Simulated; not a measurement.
# BaTiO3: what the settings do to the optical spectrum, part 2 of 2

How far do the settings move the optical read-outs of BaTiO3?

DFT, PBE, plane-wave PAW, default files, scalar-relativistic, independent-particle optical response without local fields.

So far. Step 6 (Scissors of 1.6 eV): ε∞ goes from 6.83 to 5.54, the least direct gap goes from 1.91 to 3.51 eV, the onset goes from 1.93 to 3.51 eV and the main peak goes from 4.06 to 5.66 eV, at about the same cost.

### 7. Scissors of 2 eV

Contents of input.yaml:

```yaml
crystal:
  lattice:
    - [3.9998, 0.0, 0.0]
    - [0.0, 3.9998, 0.0]
    - [0.0, 0.0, 4.018]
  atoms:
    - { symbol: Ba, position: [0.0, 0.0, 0.0] }
    - { symbol: Ti, position: [0.5, 0.5, 0.5] }
    - { symbol: O, position: [0.0, 0.5, 0.5] }
    - { symbol: O, position: [0.5, 0.0, 0.5] }
    - { symbol: O, position: [0.5, 0.5, 0.0] }
kpoints:
  mp_grid: { grid: [6, 6, 6] }
scf:
  occupations: { method: fixed }
hamiltonian:
  xc: pbe
  pseudopotentials: { kind: paw }
output:
  optics:
    e_range: [0, 14]
    de: 0.05
    sigma: 0.1
    scissors: 2.0
    nscf_kmesh: { grid: [6, 6, 6] }
    bands: { spectra_wanted_up_to: 14 }
```

Command:

```bash
$ dft run input.yaml --threads 4 --pin off --max-ram 8192MiB --backend cpu --events-out ev --progress --plain --runs-dir out
```

Numbers of over 12 decimals in the logs are rounded to 6 here.

What it wrote:

```text
[...]
Crystal: 5 atoms, lattice volume = 64.282 Å³
Basis set: ecut = 420 eV, 1237 PW (Γ)
Bands: 25, of which v1, the nominal top of the filled ones, is band 20 counted from 1 (19 counted from 0)
[...]
k-points: 40 of 216
[...]
SCF 1 converged in 10 iterations: F = -10159.562691 eV  dr2 = 6.88e-13
[...]
SCF converged after 10 iterations
Free energy (F): -10159.562691 eV
[...]
Fermi energy:    10.275771 eV
[...]
(head of the table of spectra)
# eps_inf(xx yy zz) = 5.324150 5.324150 5.309240
# eps_inf_bands = all
# eps_inf_summed_bands(xx yy zz) = 5.001389 5.001389 4.985974
# eps_inf_completed(xx yy zz) = 5.324150 5.324150 5.309240
# k_sum = mesh_cells
# eps2_relative_error = 0.0030
# eps_inf_relative_error = 0.0042
# f_sum_n_eff(xx yy zz) = 19.812715 19.812715 19.797142 of n_electrons = 40.000000
# f_sum_n_eff_momentum_only(xx yy zz) = 17.634660 17.634660 17.640295
# n_bands = 40
# n_bands_set_by = photon_energy
# valid_up_to_ev = 15.788779
# evaluated_top_ev = 76.800000
# all_electron_strengths = true
# band_completion = completed
# lanczos_steps = 13
# wanted_up_to_ev = 14.000000
# change_inside_cells = 0.0017 (estimated)
```

Run time: 48 s. Hardware: 4 threads of Intel Xeon at 2.50GHz (Skylake/Cascade Lake), shared host; peak memory 0.99 GiB; 2.8 min of CPU time.

This step gave:

```
electronic dielectric constant ε∞, mean over x, y and z (by symmetry where fewer were run) : 5.319
absorption onset, first axis (α over 10⁴ cm⁻¹, or the direct gap if that lies higher)      : 3.908 eV
main peak of Im epsilon, first axis                                                        : 6.060 eV
least direct gap on the mesh                                                               : 3.908 eV
bands summed                                                                               : 40
spectra valid up to                                                                        : 15.79 eV
program's estimate of the k-sum error in Im epsilon                                        : 0.3 %
electrons in the f-sum                                                                     : 19.81
```

The runs together, line E ∥ x or y. The Im ε, E ∥ x or y by photon energy; read off at these points:

```tsv
photon energy (eV)	base run	scissors of 2 eV
1.50	0	0
2.00	0.570	0
2.50	2.54	0
3.00	4.10	0
3.50	6.44	0
4.00	9.69	0.569
4.50	5.59	2.54
5.00	3.55	4.11
5.50	2.76	6.44
6.00	2.54	9.69
6.50	4.11	5.59
7.00	4.65	3.55
7.50	3.64	2.76
8.00	3.85	2.54
8.50	5.12	4.11
8.80	5.46	4.32
9.00	4.80	4.65
9.50	4.09	3.64
10.00	4.72	3.85
10.50	4.46	5.12
10.80	3.09	5.45
11.00	3.58	4.80
11.50	2.74	4.09
12.00	2.68	4.72
12.50	1.34	4.46
13.00	1.16	3.59
```

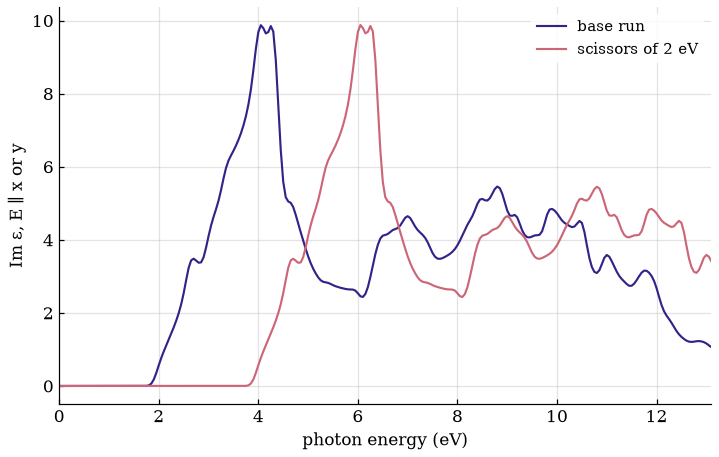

Im ε, E ∥ x or y, plotted against photon energy.

ε∞ goes from 6.83 to 5.32, the least direct gap goes from 1.91 to 3.91 eV, the onset goes from 1.93 to 3.91 eV and the main peak goes from 4.06 to 6.06 eV, at about the same cost.

### 8. Runs side by side

Times are for 4 threads of Intel Xeon at 2.50GHz (Skylake/Cascade Lake), shared host. Results by setting:

```tsv
no.	run	least direct gap on the mesh (eV)	absorption onset, first axis (α over 10⁴ cm⁻¹, or the direct gap if that lies higher) (eV)	electronic dielectric constant ε∞, mean over x, y and z (by symmetry where fewer were run)	main peak of Im epsilon, first axis (eV)	time	memory (GiB)
1	spectrum	1.908	1.935	6.835	4.060	57 s	1.1
2	scissors of 0.4 eV	2.308	2.320	6.429	4.460	52 s	1.0
3	scissors of 0.8 eV	2.708	2.710	6.089	4.860	52 s	1.0
4	scissors of 1.2 eV	3.108	3.108	5.797	5.260	51 s	1.0
5	scissors of 1.6 eV	3.508	3.508	5.542	5.660	48 s	1.0
6	scissors of 2 eV	3.908	3.908	5.319	6.060	48 s	0.99
```

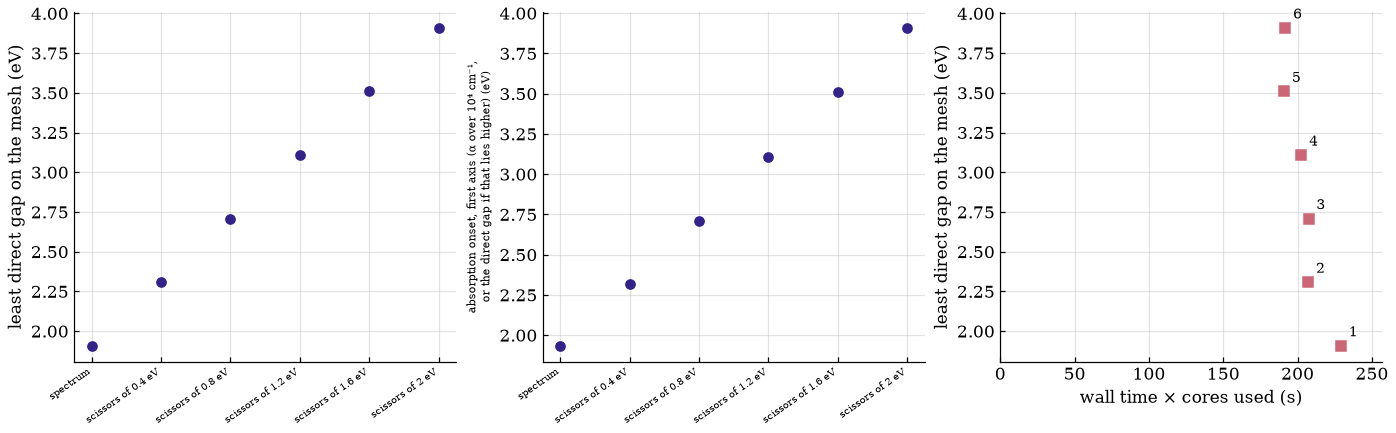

The series as plots; the last panel sets the first result against cost, with the runs numbered as in the table.

### 9. Summary of results

```json
{
  "electronic dielectric constant ε∞, mean over x, y and z (by symmetry where fewer were run) (independent particles)": "6.83",
  "absorption onset, first axis (α over 10⁴ cm⁻¹, or the direct gap if that lies higher)": "1.93 eV",
  "main peak of Im epsilon, first axis": "4.06 eV",
  "photocurrent from vertical transitions in a film 500 nm thick on a perfect mirror (two passes), AM1.5G, no front reflection, all carriers collected": "15.9 mA/cm²"
}
```

ε∞ moves most in “scissors of 2 eV” (-22 %), “scissors of 1.6 eV” (-19 %) and “scissors of 1.2 eV” (-15 %). The absorption coefficient passes 10⁴ cm⁻¹ at 1.93 eV, inside the visible range. Across the runs of step 8 the least direct gap on the mesh runs from 1.91 eV (spectrum) to 3.91 eV (scissors of 2 eV). Excitons and phonon-assisted transitions are missing, and so are local fields; PBE gaps are as a rule too small, which pulls the onset down and ε∞ up. In the base run ε includes the program's bounded estimate of what the bands above those summed add. Spin-orbit coupling is left out although heavy atoms are present.

[Logs are printed without paths, hosts, clocks, repeated set-up lines and the standing remarks that a program may print on its own settings, such as how far it seeks lower states.]

[Hosts, paths, dates, database ids (printed as entryN), source tags and the programs' standing remarks are cut or masked in the printed files.]
